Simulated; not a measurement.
# Se: electron bands

Selenium (Se) in the trigonal space group P3₂21, a = 4.355 Å and c = 4.949 Å. The plot shows bands computed with PBEsol (a plane-wave cutoff of 1170 eV and 9 × 9 × 6 k-points). Dots are the computed points. Zero is the top of the valence band.

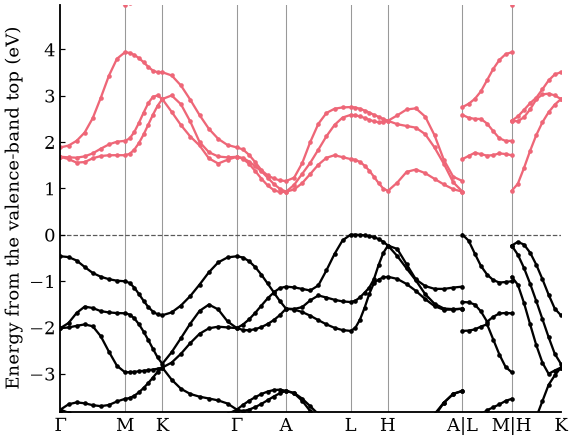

Along this path the valence-band top lies at L and the conduction-band bottom between A and Γ (about 13 % of the way from A). That makes an indirect gap of 0.92 eV. Vertical transitions start at 1.15 eV, between H and L (about 12 % of the way from H). PBEsol as a rule gives too small a gap, so the measured one is probably larger. The run leaves out spin–orbit coupling, which splits some of these bands by up to a few tenths of an eV.

| point | highest filled (eV) | lowest empty (eV) | difference (eV) |
| --- | --- | --- | --- |
| Γ | −0.47 | 1.68 | 2.15 |
| M | −1.01 | 1.71 | 2.72 |
| K | −1.74 | 2.93 | 4.67 |
| A | −1.12 | 0.93 | 2.05 |
| L | 0.00 | 1.63 | 1.63 |
| H | −0.23 | 0.95 | 1.18 |

Run times and hardware (PBEsol, Se, 3 atoms, k-mesh 9×9×6, cutoff 1170.1 eV), all on 2 threads of AMD EPYC 9R45 (Zen 5), shared host:

| run | dense mesh | wall time |
| --- | --- | --- |
| SCF | – | 6.4 s |
| SCF, dense-mesh levels and bands, from a saved state | 18×18×12 | 48 s |
